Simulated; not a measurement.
# Run report: Mg12ClO12, geometry relaxation (part 2 of 3)

The same run, continued: Mg12ClO12 (slab, 25 atoms in the cell); DFT PBE-D3(BJ), scalar-relativistic, plane waves, PAW, PAW set soft_1, spin-polarised; cutoff 420 eV, 2×2×1 k-mesh, Fermi–Dirac smearing of 0.02 eV, collinear spins. The structure derives from an entry of the Crystallography Open Database. The input holds or restrains some coordinates. It belongs to a series of runs on one base structure; here: start relaxed.

### Output, continued
```
relax step   7: F+E_penalty+E_count = -30996.48045980 eV  Δ(F+E_penalty+E_count) = -7.783e-3 eV  max|allowed force component| = 2.141e-1 eV/Å  Δτ_max = 0.0977 Å  (36 SCF iters, accepted)
preconditioner: auto → Resta (q_TF=auto, 2.271 Å⁻¹)  ε∞=2.5  [insulator: Δε(μ)=0.094 eV  Ē_g=12.757 eV  σ=0.020 eV  W_gap=0.61  n_scr=108 (ndim 8)  ℏωp=15.4 eV  f_vac=0.490  D(μ)=9.47/eV (n_scr^D=52)  ε∞_Penn≈2.5  vacuum switching on, ρ_ref=1.2e-2 e/Å³]
spin=Collinear: Resta preconditioning applied to the charge; magnetization (m = ρ↑ − ρ↓) channel mixes plain (no charge-response kernel on spin).
preconditioner: auto → LDOS  [metal: Δε(μ)=0.025 eV  Ē_g=12.736 eV  σ=0.020 eV  W_gap=0.30  n_scr=108 (ndim 8)  ℏωp=15.4 eV  f_vac=0.490  D(μ)=10.25/eV (n_scr^D=52)]
spin=Collinear: LDOS preconditioning applied to the charge; magnetization (m = ρ↑ − ρ↓) channel mixes plain (no charge-response kernel on spin).
  greatest PAW one-centre occupation: 1.000 electrons in one spin orbital (limit 2), on the Mg atom at site 22 (counted from 0), in its partial waves of l = 0
relax step   8: F+E_penalty+E_count = -30996.48230789 eV  Δ(F+E_penalty+E_count) = -1.848e-3 eV  max|allowed force component| = 7.542e-1 eV/Å  Δτ_max = 0.1984 Å  (17 SCF iters, dr2 threshold 2.51e-5 eV, accepted)
preconditioner: auto → Resta (q_TF=auto, 2.271 Å⁻¹)  ε∞=2.5  [insulator: Δε(μ)=0.097 eV  Ē_g=12.750 eV  σ=0.020 eV  W_gap=0.56  n_scr=108 (ndim 8)  ℏωp=15.4 eV  f_vac=0.487  D(μ)=8.96/eV (n_scr^D=52)  ε∞_Penn≈2.5  vacuum switching on, ρ_ref=1.2e-2 e/Å³]
spin=Collinear: Resta preconditioning applied to the charge; magnetization (m = ρ↑ − ρ↓) channel mixes plain (no charge-response kernel on spin).
preconditioner: auto → LDOS  [metal: Δε(μ)=0.022 eV  Ē_g=12.688 eV  σ=0.020 eV  W_gap=0.26  n_scr=108 (ndim 8)  ℏωp=15.4 eV  f_vac=0.487  D(μ)=7.55/eV (n_scr^D=38)]
spin=Collinear: LDOS preconditioning applied to the charge; magnetization (m = ρ↑ − ρ↓) channel mixes plain (no charge-response kernel on spin).
  greatest PAW one-centre occupation: 1.000 electrons in one spin orbital (limit 2), on the Mg atom at site 16 (counted from 0), in its partial waves of l = 0
relax step   9: F+E_penalty+E_count = -30996.49058327 eV  Δ(F+E_penalty+E_count) = -8.275e-3 eV  max|allowed force component| = 5.113e-1 eV/Å  Δτ_max = 0.2000 Å  (15 SCF iters, dr2 threshold 1.00e-4 eV, accepted)
preconditioner: auto → Resta (q_TF=auto, 2.271 Å⁻¹)  ε∞=2.5  [insulator: Δε(μ)=0.121 eV  Ē_g=12.686 eV  σ=0.020 eV  W_gap=0.62  n_scr=108 (ndim 8)  ℏωp=15.4 eV  f_vac=0.490  D(μ)=8.56/eV (n_scr^D=50)  ε∞_Penn≈2.5  vacuum switching on, ρ_ref=1.2e-2 e/Å³]
spin=Collinear: Resta preconditioning applied to the charge; magnetization (m = ρ↑ − ρ↓) channel mixes plain (no charge-response kernel on spin).
relax step  10: F+E_penalty+E_count = -30996.51012702 eV  Δ(F+E_penalty+E_count) = -1.954e-2 eV  max|allowed force component| = 8.731e-2 eV/Å  Δτ_max = 0.0861 Å  (10 SCF iters, dr2 threshold 1.00e-4 eV, accepted)
preconditioner: auto → Resta (q_TF=auto, 2.271 Å⁻¹)  ε∞=2.5  [insulator: Δε(μ)=0.115 eV  Ē_g=12.701 eV  σ=0.020 eV  W_gap=0.65  n_scr=108 (ndim 8)  ℏωp=15.4 eV  f_vac=0.488  D(μ)=8.75/eV (n_scr^D=50)  ε∞_Penn≈2.5  vacuum switching on, ρ_ref=1.2e-2 e/Å³]
spin=Collinear: Resta preconditioning applied to the charge; magnetization (m = ρ↑ − ρ↓) channel mixes plain (no charge-response kernel on spin).
relax step  11: F+E_penalty+E_count = -30996.51371645 eV  Δ(F+E_penalty+E_count) = -3.589e-3 eV  max|allowed force component| = 3.886e-2 eV/Å  Δτ_max = 0.0725 Å  (16 SCF iters, accepted)
preconditioner: auto → Resta (q_TF=auto, 2.271 Å⁻¹)  ε∞=2.5  [insulator: Δε(μ)=0.115 eV  Ē_g=12.665 eV  σ=0.020 eV  W_gap=0.65  n_scr=108 (ndim 8)  ℏωp=15.4 eV  f_vac=0.486  D(μ)=8.67/eV (n_scr^D=50)  ε∞_Penn≈2.5  vacuum switching on, ρ_ref=1.2e-2 e/Å³]
spin=Collinear: Resta preconditioning applied to the charge; magnetization (m = ρ↑ − ρ↓) channel mixes plain (no charge-response kernel on spin).
  greatest PAW one-centre occupation: 1.000 electrons in one spin orbital (limit 2), on the Mg atom at site 18 (counted from 0), in its partial waves of l = 1
relax step  12: F+E_penalty+E_count = -30996.53030458 eV  Δ(F+E_penalty+E_count) = -1.659e-2 eV  max|allowed force component| = 1.686e-1 eV/Å  Δτ_max = 0.1924 Å  (17 SCF iters, accepted)
preconditioner: auto → Resta (q_TF=auto, 2.271 Å⁻¹)  ε∞=2.5  [insulator: Δε(μ)=0.122 eV  Ē_g=12.604 eV  σ=0.020 eV  W_gap=0.64  n_scr=108 (ndim 8)  ℏωp=15.4 eV  f_vac=0.484  D(μ)=8.53/eV (n_scr^D=50)  ε∞_Penn≈2.5  vacuum switching on, ρ_ref=1.2e-2 e/Å³]
spin=Collinear: Resta preconditioning applied to the charge; magnetization (m = ρ↑ − ρ↓) channel mixes plain (no charge-response kernel on spin).
relax step  13: F+E_penalty+E_count = -30996.57900138 eV  Δ(F+E_penalty+E_count) = -4.870e-2 eV  max|allowed force component| = 3.647e-1 eV/Å  Δτ_max = 0.1949 Å  (17 SCF iters, accepted)
preconditioner: auto → Resta (q_TF=auto, 2.271 Å⁻¹)  ε∞=2.5  [insulator: Δε(μ)=0.126 eV  Ē_g=12.525 eV  σ=0.020 eV  W_gap=0.62  n_scr=108 (ndim 8)  ℏωp=15.4 eV  f_vac=0.482  D(μ)=8.44/eV (n_scr^D=50)  ε∞_Penn≈2.5  vacuum switching on, ρ_ref=1.1e-2 e/Å³]
spin=Collinear: Resta preconditioning applied to the charge; magnetization (m = ρ↑ − ρ↓) channel mixes plain (no charge-response kernel on spin).
relax step  14: F+E_penalty+E_count = -30996.64988425 eV  Δ(F+E_penalty+E_count) = -7.088e-2 eV  max|allowed force component| = 4.173e-1 eV/Å  Δτ_max = 0.1954 Å  (10 SCF iters, dr2 threshold 1.00e-4 eV, accepted)
preconditioner: auto → Resta (q_TF=auto, 2.271 Å⁻¹)  ε∞=2.5  [insulator: Δε(μ)=0.131 eV  Ē_g=12.443 eV  σ=0.020 eV  W_gap=0.61  n_scr=108 (ndim 8)  ℏωp=15.4 eV  f_vac=0.479  D(μ)=8.39/eV (n_scr^D=50)  ε∞_Penn≈2.5  vacuum switching on, ρ_ref=1.1e-2 e/Å³]
spin=Collinear: Resta preconditioning applied to the charge; magnetization (m = ρ↑ − ρ↓) channel mixes plain (no charge-response kernel on spin).
relax step  15: F+E_penalty+E_count = -30996.72391390 eV  Δ(F+E_penalty+E_count) = -7.403e-2 eV  max|allowed force component| = 5.042e-1 eV/Å  Δτ_max = 0.1952 Å  (8 SCF iters, dr2 threshold 1.00e-4 eV, accepted)
preconditioner: auto → Resta (q_TF=auto, 2.271 Å⁻¹)  ε∞=2.6  [insulator: Δε(μ)=0.130 eV  Ē_g=12.349 eV  σ=0.020 eV  W_gap=0.64  n_scr=108 (ndim 8)  ℏωp=15.4 eV  f_vac=0.476  D(μ)=8.60/eV (n_scr^D=50)  ε∞_Penn≈2.6  vacuum switching on, ρ_ref=1.1e-2 e/Å³]
spin=Collinear: Resta preconditioning applied to the charge; magnetization (m = ρ↑ − ρ↓) channel mixes plain (no charge-response kernel on spin).
relax step  16: F+E_penalty+E_count = -30996.79150549 eV  Δ(F+E_penalty+E_count) = -6.759e-2 eV  max|allowed force component| = 3.917e-1 eV/Å  Δτ_max = 0.1950 Å  (10 SCF iters, dr2 threshold 1.00e-4 eV, accepted)
preconditioner: auto → Resta (q_TF=auto, 2.271 Å⁻¹)  ε∞=2.6  [insulator: Δε(μ)=0.129 eV  Ē_g=12.306 eV  σ=0.020 eV  W_gap=0.66  n_scr=108 (ndim 8)  ℏωp=15.4 eV  f_vac=0.477  D(μ)=8.51/eV (n_scr^D=50)  ε∞_Penn≈2.6  vacuum switching on, ρ_ref=1.1e-2 e/Å³]
spin=Collinear: Resta preconditioning applied to the charge; magnetization (m = ρ↑ − ρ↓) channel mixes plain (no charge-response kernel on spin).
relax step  17: F+E_penalty+E_count = -30996.81655965 eV  Δ(F+E_penalty+E_count) = -2.505e-2 eV  max|allowed force component| = 9.404e-2 eV/Å  Δτ_max = 0.0768 Å  (8 SCF iters, dr2 threshold 9.26e-5 eV, accepted)
preconditioner: auto → Resta (q_TF=auto, 2.271 Å⁻¹)  ε∞=2.6  [insulator: Δε(μ)=0.135 eV  Ē_g=12.264 eV  σ=0.020 eV  W_gap=0.67  n_scr=108 (ndim 8)  ℏωp=15.4 eV  f_vac=0.478  D(μ)=8.61/eV (n_scr^D=50)  ε∞_Penn≈2.6  vacuum switching on, ρ_ref=1.1e-2 e/Å³]
spin=Collinear: Resta preconditioning applied to the charge; magnetization (m = ρ↑ − ρ↓) channel mixes plain (no charge-response kernel on spin).
relax step  18: F+E_penalty+E_count = -30996.81877587 eV  Δ(F+E_penalty+E_count) = -2.216e-3 eV  max|allowed force component| = 1.186e-1 eV/Å  Δτ_max = 0.0269 Å  (12 SCF iters, accepted)
preconditioner: auto → Resta (q_TF=auto, 2.271 Å⁻¹)  ε∞=2.6  [insulator: Δε(μ)=0.134 eV  Ē_g=12.271 eV  σ=0.020 eV  W_gap=0.66  n_scr=108 (ndim 8)  ℏωp=15.4 eV  f_vac=0.478  D(μ)=8.52/eV (n_scr^D=50)  ε∞_Penn≈2.6  vacuum switching on, ρ_ref=1.1e-2 e/Å³]
spin=Collinear: Resta preconditioning applied to the charge; magnetization (m = ρ↑ − ρ↓) channel mixes plain (no charge-response kernel on spin).
relax step  19: F+E_penalty+E_count = -30996.81947444 eV  Δ(F+E_penalty+E_count) = -6.986e-4 eV  max|allowed force component| = 1.341e-2 eV/Å  Δτ_max = 0.0108 Å  (10 SCF iters, accepted)
```

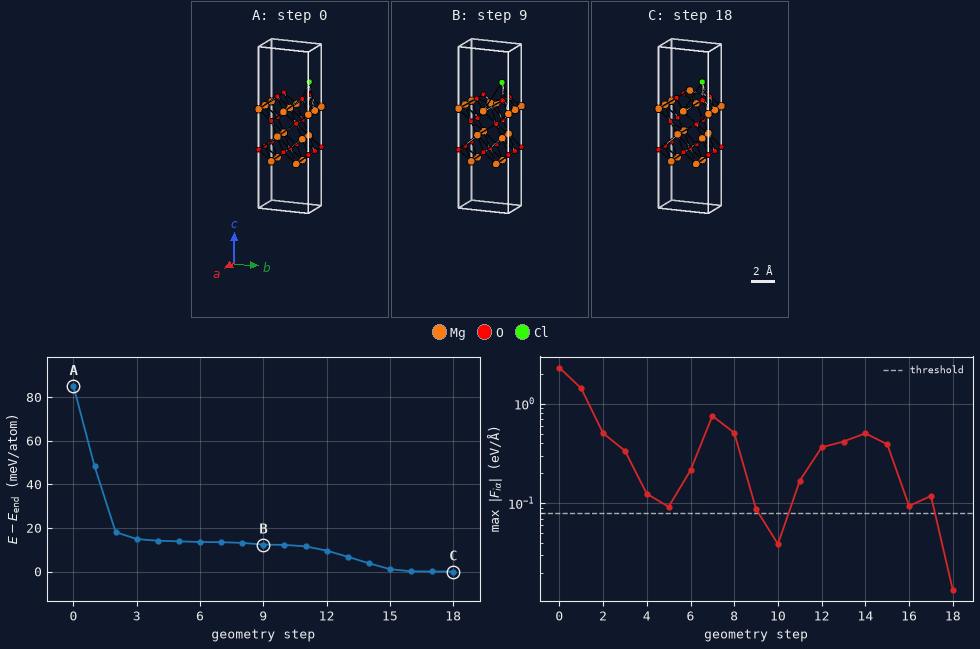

*Frames of the restrained relaxation (ball-and-stick view of the cell of the calculation, with the vacuum cut short (origin shifted), seen slightly off an axis) above the curves, on which the letters mark them (the first geometry is step 0 here and step 1 in the log).*

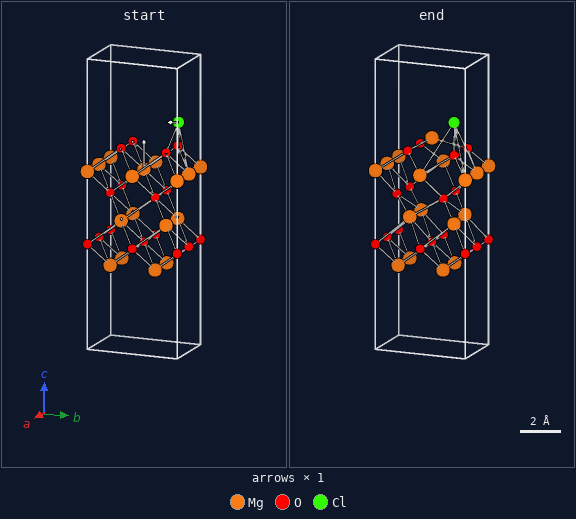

*Before (left) and after (right) the restrained relaxation, at one scale (ball-and-stick view of the cell of the calculation, with the vacuum cut short (origin shifted), seen slightly off an axis). The white arrows give the displacements, at true length.*

The energy falls by 85.1 meV per atom in 18 geometry steps. The largest force component left free by the constraints goes from 2.3 to 0.013 eV/Å. The atom that moves furthest is Mg19 (1.59 Å). Largest moves by element: Mg 1.59 Å, Cl 0.66 Å, O 0.16 Å. The cell stays as it was. Among the contacts that change: O12–Mg19 2.124 → 3.390 Å, Mg23–Cl25 3.685 → 3.236 Å, Mg19–O20 2.124 → 1.899 Å, Mg17–O22 2.124 → 1.977 Å. Near contacts open: O12–Mg19 (2.12 → 3.39 Å), O14–Mg19 (2.12 → 3.39 Å), O16–Mg19 (2.12 → 3.39 Å). Among the angles that change: Mg17–O24–Mg19 90.0° → 121.1°, Mg23–O18–Cl25 147.7° → 120.9°, O20–Mg19–O24 90.0° → 113.5°. (Atoms are counted from 1 in the order of the input.)

```
Magnetization: -2.5000 μB (98.2500 up, 100.7500 down)
Absolute magnetization: 2.6482 μB (∫|ρ↑−ρ↓|, with the PAW one-centre terms)
Spin contamination: 0.0114 ħ² per cell (⟨S²⟩ above its minimum at these occupations)
Per-site moments (μB) at R_I (Å): [(-0.006748248179013243, 0.876211919732712), (-0.010767423266795136, 0.876211919732712), (-0.0028040436630543766, 0.876211919732712), (-0.043122059603766735, 0.876211919732712), (-0.006759530006429165, 0.8762119197327127), (-0.04314469605699181, 0.8762119197327127), (-0.006755444721564677, 0.8762119197327122), (-0.043160045476291875, 0.8762119197327122), (0.000111757960936151, 0.8280750313823729), (-0.012139965805304919, 0.8345437244019792), (-0.00197360804915851, 0.8217630182923135), (-0.0728217944791629, 0.8217747600006112), (0.00011158199448809897, 0.8280831769812678), (-0.07281032839631886, 0.8217966260513229), (0.00011184665289406352, 0.8280751414331852), (-0.07270268288090798, 0.8217630182923135), (0.002033446378392451, 0.8155775661167646), (-0.0065855047314123255, 0.6897588101095472), (-0.004612206110984677, 0.7833047382874685), (-0.49050085437688934, 0.7833047382874685), (0.002033195466206898, 0.815545215278178), (-0.49077869571924904, 0.7833531434943468), (0.0020325083644636014, 0.8155866785496166), (-0.4905780059348975, 0.7833151618873379), (-0.008656658672611579, 0.6897588101095472)]
Free energy (F): -30996.819474 eV
Harris-Foulkes:  -30996.819474 eV  (|F-HF|=3.99e-9)
Internal energy: -30996.809367 eV  (E = F + TS)
E sigma→0 (E₀):  -30996.814421 eV
Entropy (-TS):   -0.010107 eV (-0.404 meV/atom)
Fermi energy:    0.584143 eV
--- Per-component energies (eV) ---
  E_band       = -5183.483334
  E_kinetic    = 3044.694495
  E_local      = -145573.807404  (includes V_loc(G=0)·N_el)
  E_nonlocal   = 2998.856935
  E_hartree    = 68510.602684
  E_xc         = -1298.361206
  E_vxc        = -1640.842731  (∫ρ·V_xc dr)
  E_paw        = -6218.418271  (= ΣΔE_a)
  E_vpaw       = -1033.588769  (= ΣTr[D̂ρ^β])
  E_aug_tail   = 0.007216  (compensation charges beyond the density's cutoff)
  E_ewald      = 47544.593729
[...]
  E_disp       = -4.977545  (pairwise vdW)
  E_smearing   = -0.010107  (= −TS)
  E_closure    = 0.000000  (closes the sum)
  Σ components = -30996.819474   (vs F -30996.819474, Δ=0.00e0)
--- Forces (eV/Å), atoms counted from 1 ---
  atom   1  Mg     0.11572386    -0.06691832     1.54499748
  atom   2  O     -0.00025824    -0.00031656    -1.22518192
  atom   3  Mg     0.00013010    -0.00005933     1.68870583
  atom   4  O      0.03116636    -0.01805392    -1.69886794
  atom   5  Mg    -0.11579664    -0.06674759     1.54507984
  atom   6  O     -0.00009095     0.03578492    -1.69903821
  atom   7  Mg    -0.00017941     0.13361467     1.54498924
  atom   8  O     -0.03161236    -0.01821721    -1.69872484
  atom   9  Mg    -0.00048581     0.00015844    -0.00095771
  atom  10  O     -0.00008147    -0.00001422    -0.01340560
  atom  11  Mg     0.00009616     0.00024262    -0.00145414
  atom  12  O     -0.00118187     0.00067764     0.00073264
  atom  13  Mg     0.00061329     0.00026205    -0.00084993
  atom  14  O     -0.00014061    -0.00158088     0.00051035
  atom  15  Mg     0.00002851    -0.00047932    -0.00142141
  atom  16  O      0.00093645     0.00065153     0.00079111
  atom  17  Mg     0.00744138    -0.00415879     0.00565632
  atom  18  O     -0.00031659     0.00064588    -0.00496603
  atom  19  Mg    -0.00013292     0.00093002     0.00255166
  atom  20  O      0.00038086    -0.00001242     0.00007404
  atom  21  Mg    -0.00681086    -0.00414734     0.00517123
  atom  22  O      0.00033482     0.00016654     0.00072977
  atom  23  Mg     0.00019036     0.00819074     0.00611669
  atom  24  O     -0.00028111    -0.00043013     0.00001066
  atom  25  Cl     0.00031583    -0.00020353    -0.00122317
  max |Σ_I F_I| component: 2.60e-5 eV/Å
```

The PBE-D3(BJ) relaxation behind this (25 atoms in its input) took 5.1 min of wall time on 4 threads of Arm Neoverse V1, with a peak memory of 1.7 GiB. Command: `dft run input.yaml --threads 4 --pin off --max-ram 10240MiB --backend cpu --events-out ev --progress --plain --runs-dir out`. The host was shared with other jobs. The program was a development build.
